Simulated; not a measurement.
## C₂H₅FOSi: single-point calculation

The run: single-point calculation of C₂H₅FOSi, multiplicity 3. Method and program: UKS B2GP-PLYP/def2-mTZVP.

Some settings of this run were made unusual or wrong on purpose. The geometry comes from this level: PBE0-D4/def2-TZVP.

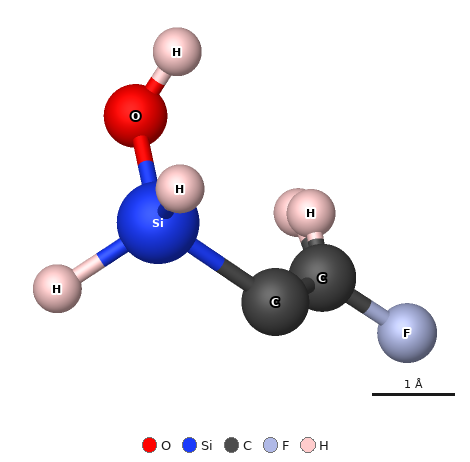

The structure (ball-and-stick view, seen at a tilt).

The input:
```yaml
crystal:
  periodic: [false, false, false]
  atoms:
    - {symbol: O, position_ang: [-1.738222, -0.745223, -0.208547]}
    - {symbol: Si, position_ang: [-0.588902, -0.441140, 0.935283]}
    - {symbol: C, position_ang: [0.918222, 0.308649, 0.167558]}
    - {symbol: C, position_ang: [1.035949, 0.409969, -1.145068]}
    - {symbol: F, position_ang: [2.107413, 0.945573, -1.738136]}
    - {symbol: H, position_ang: [-2.316316, -0.022338, -0.453886]}
    - {symbol: H, position_ang: [-0.265949, -1.746810, 1.558970]}
    - {symbol: H, position_ang: [-1.109799, 0.484813, 1.979828]}
    - {symbol: H, position_ang: [0.302289, 0.378384, -1.572902]}
    - {symbol: H, position_ang: [0.302289, 0.078384, -1.872902]}
basis:
  gaussian: {orbitals: def2-mTZVP}
magnetization: {spin_polarized: true, initial_magnetization: 2}
hamiltonian: {xc: {name: B2GP-PLYP}}
output: {forces: true}
```

Machine: 4 threads of Arm Neoverse V2, 23 GiB of memory available, shared host.

Command:
```bash
dft run in.yaml --threads 4 --pin off --events-out ev --progress --plain --max-ram 10444MiB
```

Log:
```
Functional definition: B2GP-PLYP
  name "B2GP-PLYP"
  cite "Karton, Tarnopolsky, Lamère, Schatz & Martin, J. Phys. Chem. A 112, 12868 (2008) doi:10.1021/jp801805p"
  cite "Becke, Phys. Rev. A 38, 3098 (1988) doi:10.1103/PhysRevA.38.3098"
  cite "Lee, Yang & Parr, Phys. Rev. B 37, 785 (1988) doi:10.1103/PhysRevB.37.785"
  parameter a = 0.65
  parameter c = 0.36
  exchange = (1 - a)*b88_x + a*exact_x
  correlation = (1 - c)*lyp_c + c*(mp2_os + mp2_ss)
1073 factors; integrals over basis functions are off by at most 1.1e-3 eV
mean field evaluation 1: about -14758.2796 eV, gradient 3.4e1 eV
mean field evaluation 2: about -14758.3959 eV, gradient 3.4e1 eV
mean field evaluation 4: about -14763.0291 eV, gradient 4.3e0 eV
mean field evaluation 8: about -14763.1771 eV, gradient 7.2e-1 eV
mean field evaluation 16: about -14763.1942 eV, gradient 3.8e-3 eV
mean field -14763.19417707 eV, -542.5373791550 hartree, gradient 8.9e-6 eV, S^2 2.012439; 0 other end points of the search recorded, 0 dependent functions left out
9 core orbitals not correlated: weight in the atoms' cores, before any rotation towards them, 1.000 or more for the frozen orbitals, at most 0.000 for the correlated occupied ones
reference -14763.19429448 eV, -542.5373834697 hartree; 16, 14 occupied and 93, 95 virtual orbitals, 1073 factors
second order -22.27819211 eV of doubles, -0.00000000 eV of singles
the calculation of the forces begins
Total energy: -14771.21444364 eV, -542.8321185150 hartree
Atom 0 at    -1.738222    -0.745223    -0.208547 Å, force     0.081643    -0.091957    -0.701339 eV/Å
Atom 1 at    -0.588902    -0.441140     0.935283 Å, force     1.406148     0.403531     1.767082 eV/Å
Atom 2 at     0.918222     0.308649     0.167558 Å, force    -2.395568    -1.329397     3.925078 eV/Å
Atom 3 at     1.035949     0.409969    -1.145068 Å, force    15.852593     0.044561     5.975597 eV/Å
Atom 4 at     2.107413     0.945573    -1.738136 Å, force     0.405119     0.667848    -1.372219 eV/Å
Atom 5 at    -2.316316    -0.022338    -0.453886 Å, force    -0.287886     0.200366    -0.006773 eV/Å
Atom 6 at    -0.265949    -1.746810     1.558970 Å, force    -0.241784     0.032496    -0.141071 eV/Å
Atom 7 at    -1.109799     0.484813     1.979828 Å, force    -0.115470    -0.207580    -0.101178 eV/Å
Atom 8 at     0.302289     0.378384    -1.572902 Å, force   -15.614562    33.248088    21.295460 eV/Å
Atom 9 at     0.302289     0.078384    -1.872902 Å, force     0.909769   -32.967957   -30.640638 eV/Å
Dipole moment:    -0.556595     0.176415    -0.380786 e Å
```

What the run reported:

```json
{"quantity": "outcome", "value": "converged"}
{"quantity": "total energy", "value": "−14771.2144 eV"}
{"quantity": "mean-field energy", "value": "−14763.1943 eV"}
{"quantity": "⟨S²⟩", "value": "2.012"}
{"quantity": "SCF solution under orbital rotations", "value": "stable"}
{"quantity": "largest force (length of the vector)", "value": "45.017 eV/Å"}
{"quantity": "dipole moment", "value": "3.35 D"}
{"quantity": "wall time", "value": "7 s (CPU time 26 s)"}
{"quantity": "peak memory", "value": "0.46 GiB"}
```

What went wrong:

A setting was made wrong on purpose: two atoms are placed far too close. The program still converged, but the numbers can't be taken as results for the intended system.
